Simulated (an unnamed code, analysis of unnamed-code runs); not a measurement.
# SrAl2S4 (Cccm), nudged elastic band: H turning about S (q = +1), part 2 of 4

Aim: the barrier of one jump in SrAl2S4 (Cccm) at charge +1: H turning about S. The model is a cell of 56 host atoms with 1 H put in; H is the atom that moves.

unnamed code; plane-wave PAW DFT, PBEsol; nudged elastic band between two relaxed defect structures at fixed charge in a uniform background.

So far: Starting point; Relaxation of the start point, charge +1.

## Step 3: Relaxation of the end point, charge +1

Level of this step: plane-wave PAW DFT, PBEsol; relaxation of all atoms of a defect supercell at fixed charge in a uniform background (unnamed code).

The end point is relaxed in the same cell and settings, so that the two energies compare. Atoms more than 3.2 Å from the middle of the hop start where the first relaxation left them, the nearer ones on or close to their ideal places, with small random displacements.

The input, qp1.end/input.yaml:

```yaml
crystal:
  lattice:
    - [0.0, 10.36681709, 10.41477452]
    - [5.91708563, 0.0, 10.41477452]
    - [5.91708563, 10.36681709, 0.0]
  atoms:
    - { symbol: Sr, position: [0.37555084, 0.87761332, 0.12012395] }
    - { symbol: Sr, position: [0.375, 0.875, 0.625] }
[... 3 atom lines left out ...]
    - { symbol: Sr, position: [0.125, 0.625, 0.875] }
[... 3 atom lines left out ...]
    - { symbol: Al, position: [0.11860939, 0.88139061, 0.61981368] }
[... 2 atom lines left out ...]
    - { symbol: Al, position: [0.38139061, 0.61860939, 0.38018632] }
[... 12 atom lines left out ...]
    - { symbol: S, position: [0.32363615, 0.67636385, 0.59106717] }
[... 2 atom lines left out ...]
    - { symbol: S, position: [0.17636385, 0.82363615, 0.40893283] }
    - { symbol: S, position: [0.17636385, 0.82363615, 0.90893283] }
[... 10 atom lines left out ...]
    - { symbol: S, position: [0.41331749, 0.91953335, 0.33589993] }
[... 4 atom lines left out ...]
    - { symbol: S, position: [0.08381818, 0.07953346, 0.6663415] }
[... 3 atom lines left out ...]
    - { symbol: S, position: [0.08384213, 0.5838286, 0.67083795] }
[... 5 atom lines left out ...]
    - { symbol: S, position: [0.91747906, 0.91487723, 0.83391484] }
    - { symbol: H, position: [0.264443, 0.735557, 0.517612] }
total_charge: 1
basis:
  ecutwfc: 420
  xc_grid: 2
hamiltonian:
  xc: pbesol
kpoints:
  mp_grid: { grid: [1, 1, 1], shift: [0.25, 0.25, 0.25] }
scf:
  occupations: { method: fixed }
  max_iter: 120
output:
  forces: true
relax:
  f_tol: 0.02
  max_steps: 70
  random_displacement: { amplitude: 0.01, seed: 7009 }
```

Run with:

```bash
> dft run input.yaml --threads 4 --pin off --max-ram 7536MiB --backend cpu --events-out ev --progress --plain --runs-dir out
```

Numbers of over 12 decimals in the logs are rounded to 6 here.

The program printed:

```text
[...]
Crystal: 57 atoms, lattice volume = 1277.713 Å³
Basis set: ecut = 420 eV, 24919 PW (Γ), exchange–correlation on 200×162×160 points (8 copies of the dense FFT grid, shifted against one another)
Bands: 217, of which v1, the nominal top of the filled ones, is band 160 counted from 1 (159 counted from 0)
Symmetry: 1 space group operations
k-points: 1
[...]
SCF iter   1: F=—  HF=-64747.818527 eV  |F-HF|=—  |Δ(HF+E_count)|=         —  Δρ=3.95e-3  dr2=5.34e-1  ethr=1.77e-3  ⟨swp⟩=6.0  Hψ=776  notcnv=0  defer=55
[...]
SCF iter   6: F=-64747.644516 eV  HF=-64747.644510 eV  |F-HF|=5.51e-6  |Δ(HF+E_count)|=   1.43e-5  Δρ=1.94e-5  dr2=7.90e-6  ethr=3.12e-9  ⟨swp⟩=5.0  Hψ=753  notcnv=0
SCF 1 converged in 6 iterations: F = -64747.644516 eV  dr2 = 7.90e-6
[...]
atom  57  H      0.00530318    -0.00426116     0.00515489
  max |Σ_I F_I| component: 1.69e-4 eV/Å
--- Relaxed structure (16 steps of the walk, 14 accepted, 0 SCFs on fresh bases) ---
  F+E_penalty+E_count = -64750.46864556 eV   max|allowed force component| = 1.346e-2 eV/Å
  atoms:
    - { symbol: Sr, position: [0.381131, 0.871136, 0.116803] }
    - { symbol: Sr, position: [0.380186, 0.873426, 0.619529] }
    [... 3 atoms left out ...]
    - { symbol: Sr, position: [0.127266, 0.619117, 0.873274] }
    [... 3 atoms left out ...]
    - { symbol: Al, position: [0.023727, 0.976662, 0.606562] }
    [... 2 atoms left out ...]
    - { symbol: Al, position: [0.382638, 0.617699, 0.379049] }
    [... 12 atoms left out ...]
    - { symbol: S, position: [0.351992, 0.648243, 0.582644] }
    [... 2 atoms left out ...]
    - { symbol: S, position: [0.181369, 0.818928, 0.400437] }
    - { symbol: S, position: [0.182513, 0.817634, 0.900828] }
    [... 15 atoms left out ...]
    - { symbol: S, position: [0.076510, 0.086907, 0.660440] }
    [... 9 atoms left out ...]
    - { symbol: S, position: [0.913860, 0.923900, 0.823894] }
    - { symbol: H, position: [0.217170, 0.779269, 0.642482] }
[key lines of the parts left out:]
SCF converged after 5 iterations
Free energy (F): -64750.468646 eV
Fermi energy:    4.411813 eV
```

Run time: 2.2 min. Hardware: 4 threads of Arm Neoverse V1, shared host; peak memory 1.7 GiB; 8.4 min of CPU time.

The steps of the relaxation:

```
step  energy less that of the first step (eV)  largest force component (eV/Å)
   1                                   0.0000                          5.3705
   2                                  -1.0955                          1.9963
   3                                  -1.3885                          0.7036
   4                                  -1.5291                          0.6245
   5                                  -1.7052                          0.9790
   6                                  -1.9335                          1.2488
   7                                  -2.1761                          1.4513
   8                                  -2.4329                          1.3480
   9                                  -2.6068                          0.8648
  10                                  -2.7234                          0.5357
  11                                  -2.7884                          0.3717
  12                                  -2.8193                          0.1100
  13                                  -2.8189                          0.0875
  14                                  -2.8184                          0.3583
  15                                  -2.8237                          0.0274
  16                                  -2.8241                          0.0135
```

Relaxation steps 13, 14 were tried and not accepted.

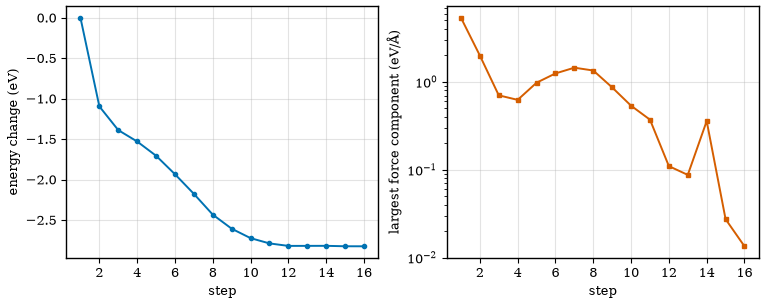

Energy and largest force along the relaxation.

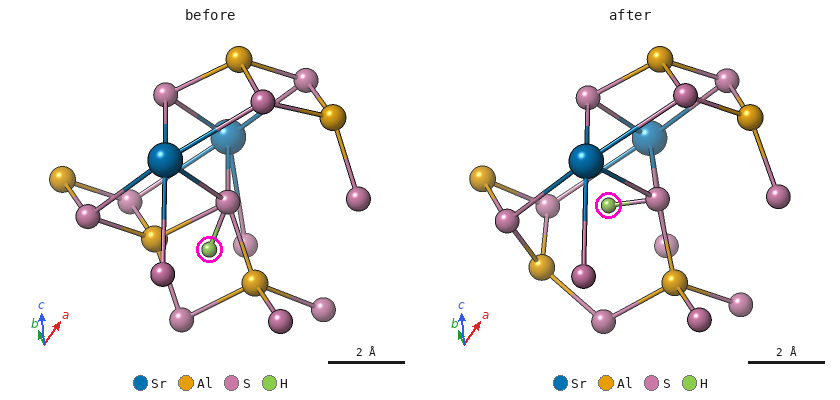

Before and after: the atoms that start within 5 Å of the centre. H57, which moves most, is ringed if it is among them.

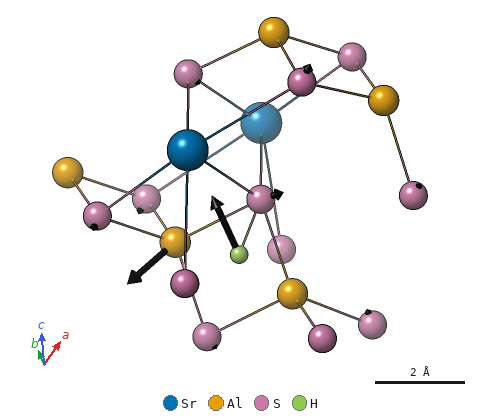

Displacements in the relaxation from the typed sites near the centre, scaled; the longest in the cell stands for 1.28 Å.

The atoms that moved most (Å, from the sites as typed, ahead of the random displacement):

```
atom      dx      dy      dz  length
 H57   0.997   0.805  -0.037   1.282
Al10   0.485  -1.121   0.004   1.221
 S26  -0.217   0.207   0.003   0.300
 S54  -0.010   0.229  -0.040   0.233
 S56  -0.007  -0.141   0.057   0.152
 S46   0.008  -0.137   0.001   0.137
 S28  -0.124   0.046   0.003   0.132
 S47   0.077   0.088  -0.025   0.120
```

Neighbours of H57 at the end:

```
atom  distance (Å)
 S26         1.372
Al10         2.563
Al13         2.712
 S56         2.837
 S46         2.890
 S30         2.909
 Sr6         3.015
 Sr2         3.076
 S29         3.120
```

Numbers from this step:

```yaml
free_energy: -64750.4686 eV
r_m_s_move_of_the_farther_half_of_the_atoms: 0.04914 Å
largest_move_from_the_ideal_geometry_of_this_structure_a_common_shift_of_the_far_atoms_taken_out: 1.303 Å
```

The relaxation gained 2.824 eV and ended with a largest force component of 0.013 eV/Å. The end lies 0.066 eV below the start.

(Part 2 of 4 ends here.)

[Logs are printed without paths, hosts, clocks, repeated set-up lines and the standing remarks that a program may print on its own settings, such as how far it seeks lower states.]

[Hosts, paths, dates, database ids (printed as entryN), source tags and the programs' standing remarks are cut or masked in the printed files.]
